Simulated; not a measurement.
# Single-point calculation, with input and output: Pt₃Te₄

- system: Pt₃Te₄ (R-3m, 7 atoms in the cell)
- method: DFT PBE, scalar-relativistic, plane waves, PAW, PAW set soft_1, no spin polarisation

The structure derives from an entry of the Crystallography Open Database.

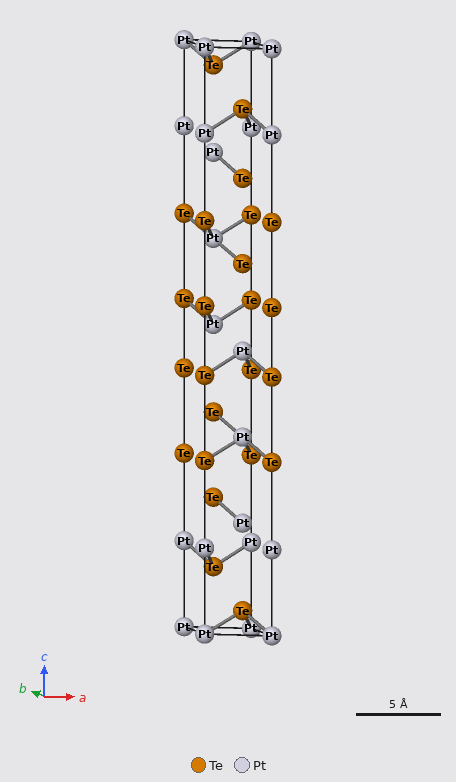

Fig. 1: The structure (ball-and-stick view of the cell 3 times as large as that of the calculation, set on its symmetry axes, seen slightly off an axis). An atom can appear more than once, as a periodic image.

### Input file
```yaml
crystal:
  lattice:
    - [2.0589573699, 1.1887395917, 11.7705102282]
    - [-2.0589573699, 1.1887395917, 11.7705102282]
    - [0.0, -2.3774791835, 11.7705102282]
  atoms:
    - { symbol: Te, position: [0.440830198, 0.440830198, 0.440830198] }
    - { symbol: Te, position: [0.559169802, 0.559169802, 0.559169802] }
    - { symbol: Te, position: [0.2956084519, 0.2956084519, 0.2956084519] }
    - { symbol: Te, position: [0.7043915481, 0.7043915481, 0.7043915481] }
    - { symbol: Pt, position: [0.0, 0.0, 0.0] }
    - { symbol: Pt, position: [0.146594739, 0.146594739, 0.146594739] }
    - { symbol: Pt, position: [0.853405261, 0.853405261, 0.853405261] }
basis:
  ecutwfc: 420
kpoints:
  mp_grid: { grid: [12, 12, 12] }
hamiltonian:
  xc: pbe
  pseudopotentials: { kind: paw, paw: { folder: soft_1 } }
scf:
  occupations: { method: gaussian, width: 0.15 }
output:
  forces: true
  stress: true
  eigenvalues: true
  write_density: true
  write_potential: true
  elf: true
  volumetric_format: npy
```

Run on 4 threads of Arm Neoverse V1, 24 GiB of memory available, shared host.

Run as:
```bash
dft run input.yaml --threads 4 --pin off --max-ram 8192MiB --backend cpu --events-out ev --progress --plain --runs-dir out
```

### Log
```
basis.fft_grid_basis auto: the FFT boxes are laid along the combinations [[1, -1, 0], [0, 1, 0], [0, -1, 1]] of the cell's own vectors, 4.118, 12.008 and 4.118 Å long. The dense box has 30×81×30 points. Along the cell's own vectors, as sized, it would have 81×81×81, 7.29 times as many. Of the 12 symmetry operations that the crystal satisfies within crystal.symmetry.tolerance (time reversal apart; of a slab, those that keep its plane) the dense box along the cell's own vectors carries 12, and the one as laid loses 8 of those. basis.fft_grid_basis: typed keeps the cell's own vectors: state it where this run's energies or levels are differenced outside the engine with another run's, or held beside a run that keeps those vectors. Those combinations have planes normal to reciprocal vector 3, as the cell's own vectors have. Each planar average written beside output.write_density, output.write_potential has a row for each plane of the box: 30. The volumetric files lie along those combinations, not along the cell's own vectors: a cube or XSF file states them, and fields.json those of NumPy files.
Engine: dft, aarch64-unknown-linux-gnu
Pseudopotentials: kind: paw
Pseudopotential: Te, paw, valence charge 16, recommended cutoff 420 eV (normal), [file]
Pseudopotential: Pt, paw, valence charge 18, recommended cutoff 420 eV (normal), [file]
Functional definition: PBE
  parameter kappa = 0.804
  parameter beta = 0.06672455060314922
  exchange = pbe_x(kappa = kappa, mu = beta*pi^2/3)
  correlation = pbe_c(beta = beta)
Crystal: 7 atoms, lattice volume = 172.854 Å³
Basis set: ecut = 420 eV, 3333 PW (Γ), FFT grids on a1−a2, a2, −a2+a3, exchange–correlation on 60×162×60 points (8 copies of the dense FFT grid, shifted against one another)
Bands: 71, of which v1, the nominal top of the filled ones, is band 59 counted from 1 (58 counted from 0)
Symmetry: 12 space group operations
Space group: R-3m (ITA 166), of the structure as read, at distance tolerance 5.6e-5 Å
k-points: 189 of 1728
Non-local potential: Te, projectors of the file, l = 0: 2, l = 1: 2, l = 2: 2, l = 3: 1
Non-local potential: Pt, projectors of the file, l = 0: 3, l = 1: 2, l = 2: 2, l = 3: 1
PAW form: soft (Blöchl's): semilocal exchange-correlation on the pseudo side does not see the compensation charge
PAW one-centre angular grid: Te, 590 points (default); XC on 64 Gauss nodes
PAW one-centre angular grid: Pt, 590 points (default); XC on 64 Gauss nodes
Initial density: superposition of atomic densities (chi_scale 0.1, normalization cell, long waves kept (reshape's long-wave potential 0.39 eV rms))
Initial wavefunctions: pseudopotential atomic-orbital guess
Functional: x = pbe(κ = 0.804, μ = 0.2195149727645171), c = pbe(β = 0.06672455060314922)
SCF iter   1: F=—  HF=-65499.116513 eV  |F-HF|=—  |Δ(HF+E_count)|=         —  Δρ=7.67e-2  dr2=1.97e1  ethr=3.10e-3  ⟨swp⟩=8.3  Hψ=56079  notcnv=0  defer=67
preconditioner: auto → Kerker (q_TF=auto, 2.560 Å⁻¹)  [metal: Δε(μ)=0.003 eV  Ē_g=8.038 eV  σ=0.150 eV  W_gap=0.01  n_scr=50 (ndim 8)  ℏωp=20.8 eV  f_vac=0.007  D(μ)=4.67/eV (n_scr^D=38)]
SCF iter   2: F=—  HF=-65497.231938 eV  |F-HF|=—  |Δ(HF+E_count)|=    1.88e0  Δρ=3.80e-2  dr2=6.14e0  ethr=3.10e-3  ⟨swp⟩=2.2  Hψ=19534  notcnv=0  defer=913
SCF iter   3: F=—  HF=-65496.621973 eV  |F-HF|=—  |Δ(HF+E_count)|=   6.10e-1  Δρ=5.88e-3  dr2=5.42e-1  ethr=3.10e-3  ⟨swp⟩=2.0  Hψ=17283  notcnv=0  defer=913
SCF iter   4: F=—  HF=-65496.595023 eV  |F-HF|=—  |Δ(HF+E_count)|=   2.70e-2  Δρ=1.54e-3  dr2=5.50e-2  ethr=4.59e-4  ⟨swp⟩=1.0  Hψ=15502  notcnv=0  defer=911
SCF iter   5: F=—  HF=-65496.591397 eV  |F-HF|=—  |Δ(HF+E_count)|=   3.63e-3  Δρ=7.17e-4  dr2=1.36e-2  ethr=4.66e-5  ⟨swp⟩=1.0  Hψ=12395  notcnv=0  defer=911
SCF iter   6: F=—  HF=-65496.590312 eV  |F-HF|=—  |Δ(HF+E_count)|=   1.08e-3  Δρ=3.19e-4  dr2=6.66e-4  ethr=1.16e-5  ⟨swp⟩=1.3  Hψ=12474  notcnv=0  defer=911
SCF iter   7: F=—  HF=-65496.590272 eV  |F-HF|=—  |Δ(HF+E_count)|=   4.01e-5  Δρ=1.27e-4  dr2=3.83e-5  ethr=5.64e-7  ⟨swp⟩=2.0  Hψ=21236  notcnv=0  defer=911
SCF iter   8: F=—  HF=-65496.590281 eV  |F-HF|=—  |Δ(HF+E_count)|=   9.65e-6  Δρ=4.13e-5  dr2=5.47e-6  ethr=3.24e-8  ⟨swp⟩=2.0  Hψ=21381  notcnv=0  defer=911
SCF iter   9: F=—  HF=-65496.590284 eV  |F-HF|=—  |Δ(HF+E_count)|=   2.59e-6  Δρ=1.39e-5  dr2=6.05e-7  ethr=4.63e-9  ⟨swp⟩=2.0  Hψ=17493  notcnv=0  defer=911
SCF iter  10: F=-65496.590284 eV  HF=-65496.590284 eV  |F-HF|=1.09e-8  |Δ(HF+E_count)|=   2.19e-7  Δρ=4.11e-6  dr2=4.67e-8  ethr=8.47e-11  ⟨swp⟩=18.2  Hψ=106497  notcnv=0
SCF 1 converged in 10 iterations: F = -65496.590284 eV  dr2 = 4.67e-8
  greatest PAW one-centre occupation: 1.000 electrons in one spin orbital (limit 2), on the Pt atom at site 4 (counted from 0), in its partial waves of l = 0
```

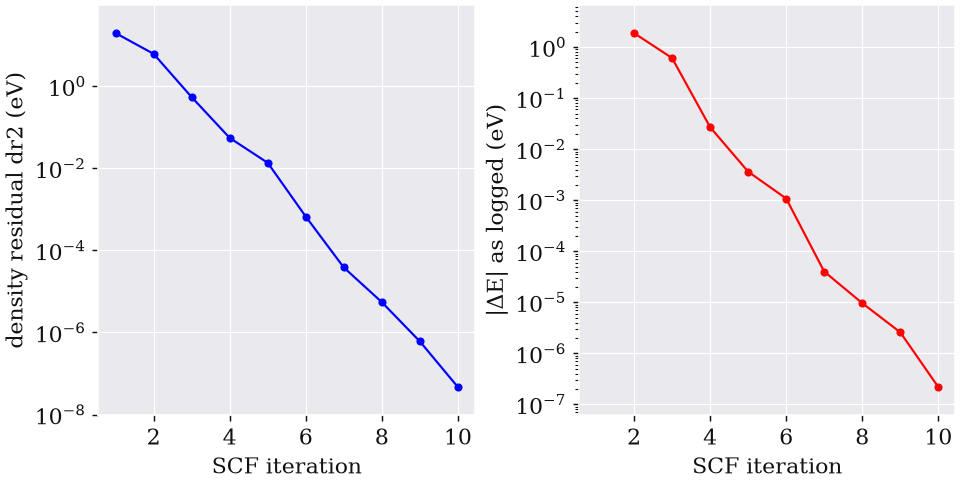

Fig. 2: Convergence of the self-consistent field: density residual dr2 and size of the energy change against the SCF iteration. The residual falls at every step.

```
SCF converged after 10 iterations
Free energy (F): -65496.590284 eV
Harris-Foulkes:  -65496.590284 eV  (|F-HF|=1.09e-8)
Internal energy: -65496.560595 eV  (E = F + TS)
E sigma→0 (E₀):  -65496.575440 eV
Entropy (-TS):   -0.029689 eV (-4.241 meV/atom)
Fermi energy:    13.036866 eV
--- Per-component energies (eV) ---
  E_band       = -1724.691175
  E_kinetic    = 2474.292860
  E_local      = -12817.061750  (includes V_loc(G=0)·N_el)
  E_nonlocal   = 869.714550
  E_hartree    = 5748.418574
  E_xc         = -1185.586871
  E_vxc        = -1220.002685  (∫ρ·V_xc dr)
  E_paw        = -47131.851322  (= ΣΔE_a)
  E_vpaw       = -2528.471127  (= ΣTr[D̂ρ^β])
  E_aug_tail   = 0.003615  (compensation charges beyond the density's cutoff)
  E_ewald      = -13454.490250
  E_smearing   = -0.029689  (= −TS)
  E_closure    = -0.000000  (closes the sum)
  Σ components = -65496.590284   (vs F -65496.590284, Δ=0.00e0)
--- Forces (eV/Å), atoms counted from 1 ---
  atom   1  Te     0.00000000    -0.00000000     1.40272543
  atom   2  Te     0.00000000     0.00000000    -1.40272543
  atom   3  Te    -0.00000000     0.00000000    -0.01507643
  atom   4  Te     0.00000000    -0.00000000     0.01507643
  atom   5  Pt    -0.00000000    -0.00000000     0.00000000
  atom   6  Pt     0.00000000     0.00000000    -0.54553949
  atom   7  Pt    -0.00000000    -0.00000000     0.54553949
  max |Σ_I F_I| component: 4.63e-18 eV/Å
--- Stress (GPa, compression-positive) ---
       -4.848213      -0.000000       0.000000
       -0.000000      -4.848213      -0.000000
        0.000000      -0.000000      -2.312798
  P = ⅓ Tr σ = -4.0031 GPa (-40.031 kbar)
--- Band table (eV; the first three rows and the last of 189) ---
  k-point 0: bands = ["-85.8300", "-85.0055", "-84.9887", "-40.0309", "-40.0309", "-39.8884", "-39.2433", "-39.2433", "-39.1276", "-39.1276", "-39.0983", "-39.0257", "-24.3277", "-24.3277", "-24.3245", "-24.3233", "-24.3203", "-24.3203", "-24.3162", "-24.3162", "-24.3114", "-24.3114", "-24.1772", "-24.1772", "-24.1772", "-24.1772", "-24.1646", "-24.1646", "-24.1644", "-24.1644", "-24.1604", "-24.1594", "-0.3613", "0.7505", "1.0711", "2.4501", "6.7839", "7.7189", "7.7189", "8.4450", "8.4450", "8.8470", "8.8840", "9.0844", "9.0844", "9.6358", "9.6358", "10.5105", "10.5105", "11.1594", "11.3085", "11.6353", "11.6524", "11.6524", "12.2528", "12.2528", "13.3502", "13.3502", "14.0395", "14.7733", "14.7733", "14.8312", "14.8764", "14.8764", "16.4053", "17.7369", "18.0593", "18.2541", "18.7080", "18.7080", "19.4383"]
  k-point 1: bands = ["-85.8300", "-85.0052", "-84.9889", "-40.0310", "-40.0309", "-39.8884", "-39.2442", "-39.2431", "-39.1353", "-39.1268", "-39.0909", "-39.0256", "-24.3277", "-24.3275", "-24.3244", "-24.3233", "-24.3207", "-24.3204", "-24.3159", "-24.3159", "-24.3115", "-24.3113", "-24.1772", "-24.1772", "-24.1770", "-24.1770", "-24.1646", "-24.1646", "-24.1644", "-24.1644", "-24.1603", "-24.1593", "-0.2922", "0.7878", "1.1285", "2.4325", "6.8639", "7.6671", "7.7560", "8.4314", "8.4494", "8.7093", "8.9770", "9.1207", "9.1678", "9.5634", "9.5916", "10.3781", "10.4265", "10.9102", "11.3400", "11.6421", "11.6537", "11.6731", "12.1531", "12.2301", "12.8405", "13.4410", "13.8392", "14.2622", "14.4731", "14.9162", "15.1843", "15.2313", "16.8080", "17.5143", "18.0430", "18.4146", "18.6776", "19.0770", "19.4386"]
  k-point 2: bands = ["-85.8300", "-85.0045", "-84.9896", "-40.0314", "-40.0310", "-39.8883", "-39.2465", "-39.2425", "-39.1495", "-39.1246", "-39.0779", "-39.0257", "-24.3275", "-24.3272", "-24.3240", "-24.3235", "-24.3214", "-24.3205", "-24.3154", "-24.3153", "-24.3117", "-24.3110", "-24.1773", "-24.1772", "-24.1767", "-24.1766", "-24.1648", "-24.1646", "-24.1645", "-24.1643", "-24.1601", "-24.1591", "-0.0904", "0.8996", "1.2835", "2.3817", "7.0730", "7.5714", "7.8587", "8.2278", "8.4758", "8.6451", "9.0014", "9.1728", "9.3819", "9.3918", "9.4997", "10.1953", "10.2210", "10.3575", "11.2693", "11.5537", "11.6155", "11.6809", "11.9215", "12.0882", "12.3152", "13.1139", "13.4631", "13.8919", "14.2411", "14.6614", "15.3121", "15.7086", "16.7908", "17.7093", "18.3328", "18.6996", "18.8266", "18.8832", "19.6790"]
  k-point 188: bands = ["-85.8300", "-85.0055", "-84.9887", "-40.0309", "-40.0309", "-39.8884", "-39.2433", "-39.2433", "-39.1276", "-39.1276", "-39.0983", "-39.0257", "-24.3277", "-24.3277", "-24.3245", "-24.3233", "-24.3203", "-24.3203", "-24.3162", "-24.3162", "-24.3114", "-24.3114", "-24.1772", "-24.1772", "-24.1772", "-24.1772", "-24.1646", "-24.1646", "-24.1644", "-24.1644", "-24.1604", "-24.1594", "-0.3319", "0.5009", "1.4908", "2.1977", "7.4868", "7.6150", "7.7192", "7.7192", "8.4425", "8.4425", "9.0888", "9.0888", "9.3493", "9.6342", "9.6342", "10.5167", "10.5167", "10.9175", "11.6206", "11.6317", "11.6317", "12.2223", "12.2223", "12.3660", "12.8155", "13.6332", "13.6332", "14.1235", "14.1235", "15.3437", "15.3437", "15.6159", "16.4134", "17.0081", "18.4446", "18.5278", "18.5278", "18.8090", "19.5504"]
```

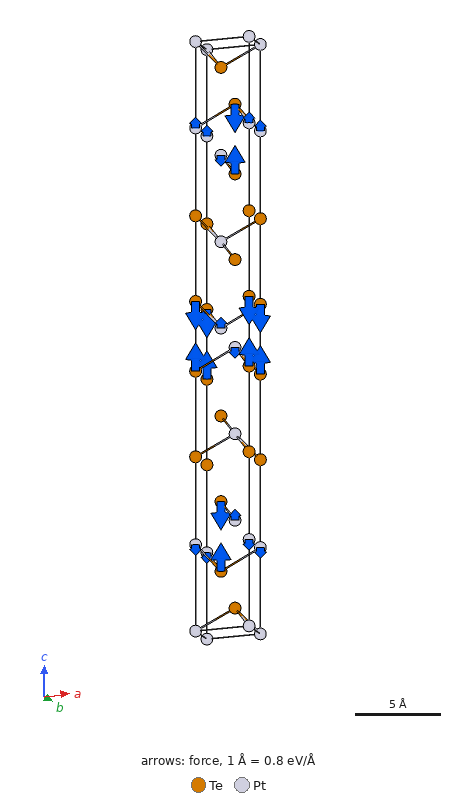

Fig. 3: Forces on the atoms as blue arrows (ball-and-stick view of the cell 3 times as large as that of the calculation, set on its symmetry axes, seen at an oblique angle); the smallest are left out. The largest act on Te1, Te2 (1.40 eV/Å); Pt6, Pt7 (0.55 eV/Å). Atoms are counted from 1 in the order of the input and aren't labelled in the picture. The geometry is not a stationary point of this energy.

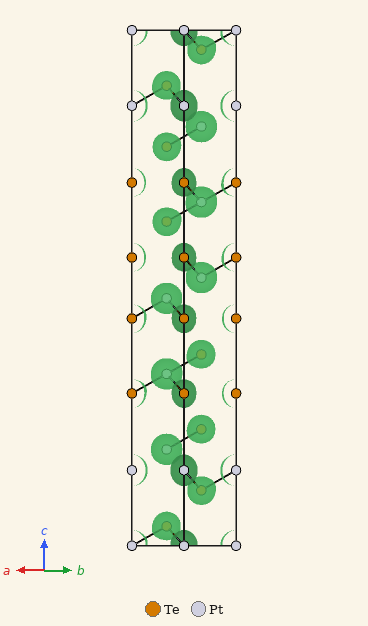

Fig. 4: Isosurface of the valence pseudo-density at 0.6 e/Å³ (green), seen along [110]. Sticks mark near contacts. The outline is the cell set on symmetry axes. At this value the density breaks into separate islands; it holds about 75 % of the electrons treated as valence (semicore included). It is pinched off along the Te–Pt (2.73 Å) contacts. On the grid the lowest density along these lines, outside the cores, is 0.46 e/Å³ (Te–Pt, 2.73 Å). Core electrons are frozen (PAW), so the fields are smoothed inside the atomic spheres.

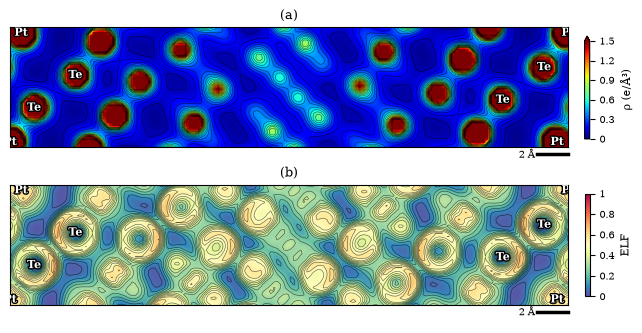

Fig. 5: (a) valence pseudo-density; (b) ELF on the (111) plane of the conventional cell. The section cuts through Te and Pt sites. Te–Pt (2.73 Å): ρ at the midpoint is about 0.46 e/Å³; the ELF is about 0.50 at the midpoint. Away from the nuclei the density in this plane falls to 0.02 e/Å³ at its lowest. The strong features right at Pt lie inside the PAW spheres (semicore, d or f shells) and say nothing about bonding.

### Results in brief

```tsv
quantity	value
outcome	converged
space group (tolerance 0.01 Å)	R-3m (166)
electrons treated	118
free energy	−65496.5903 eV
Fermi energy	13.037 eV
gap on the k-point mesh	none (metallic)
pressure	−4.00 GPa
largest force (length of the vector)	1.403 eV/Å
wall time	50 s (CPU time 3.3 min)
peak memory	1.6 GiB
```

### Remarks

Spin–orbit coupling is left out, which matters for Pt.
